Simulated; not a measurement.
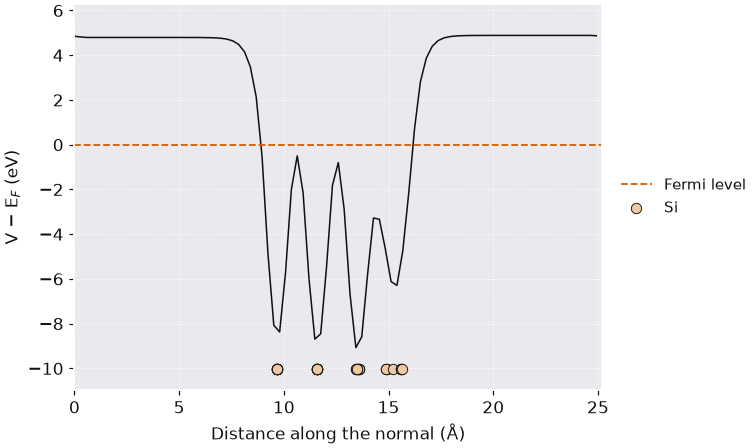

Plane-averaged electrostatic potential energy of an electron across the slab; circles at the bottom mark the heights of the atoms.

The material is a (110) slab cut from Si (Fd-3m), 32 atoms in the cell, the slab at its places in the relaxed adsorbed structure; a = 7.67 Å, b = 10.84 Å, c = 25.20 Å, α = 90.00°, β = 90.00°, γ = 90.00°.

Computed with an electronic-structure code: DFT PBE+D3(BJ), scalar-relativistic, plane waves, PAW, no spin polarisation, 2×2×1 k mesh, 420 eV cutoff.

**Read off the work function of each face.**

The work function is 4.88 eV at the right face and 4.79 eV at the left.

**Do the two faces differ, and what does that say about the slab's dipole?**

The vacuum levels differ by 0.09 eV, so the slab carries a dipole along its normal.

**How thick are slab and vacuum?**

The outermost atoms are 6.0 Å apart, which leaves 19.2 Å of vacuum in a cell 25.2 Å high.

The atoms aren't at rest in this cell (largest force 0.7 eV/Å), so the relaxed material can differ.

Timing: the PBE+D3(BJ) single point behind this (32 atoms in its input) took 17 s on 4 threads of AMD EPYC 7R13 (Zen 3), with a peak memory of 4.8 GiB. The host was shared, so the time is rough. The program was a development build.
